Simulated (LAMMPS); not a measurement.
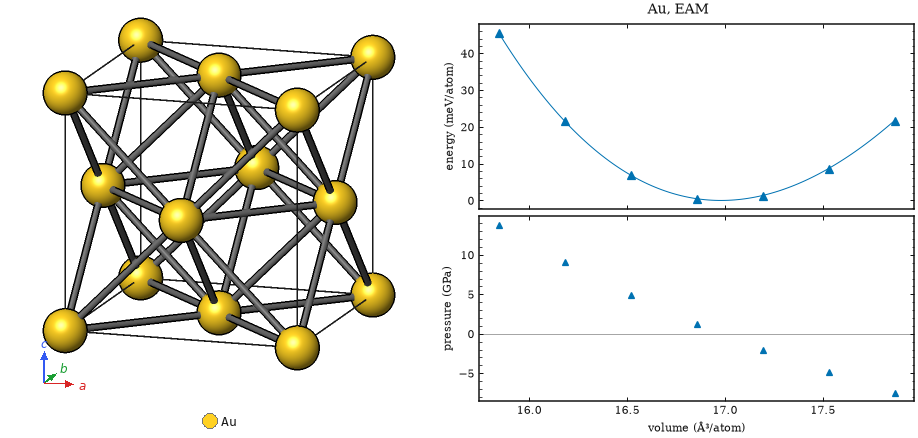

The figure shows the energy and pressure against volume for Au, space group Fm-3m (No. 225). The conventional cell is drawn beside the plot.

Starting cell:
```
Au
1.0
     0.00000    2.03500    2.03500
     2.03500    0.00000    2.03500
     2.03500    2.03500    0.00000
Au
1
Cartesian
  0.0000 0.0000 0.0000
```

How it was computed, with LAMMPS 22 Jul 2025 update 4: interatomic potential or force field; energies at scaled volumes of the given cell, shape and fractions fixed unless a setting frees them, counted from the fit's minimum, third-order Birch-Murnaghan fit. All runs: no spin-orbit coupling.

```
   setting      value
    method        EAM
potentials  Au_u3.eam
```

Give the fitted equation-of-state parameters.

A third-order Birch–Murnaghan fit gives V0 = 16.98 Å³/atom, B0 = 167 GPa and B′ = 5.2.

How does the pressure vary with volume?

It falls from 13.81 GPa at volume 15.84 Å³/atom to −7.44 GPa at 17.87 Å³/atom, and changes sign near 16.98 Å³/atom.

Run time: the LAMMPS run behind this needed 0.09 s (wall time) on one thread of Arm Neoverse V1. The command was `lmp -in in.lammps -log none -nocite`. The host was shared with other jobs.
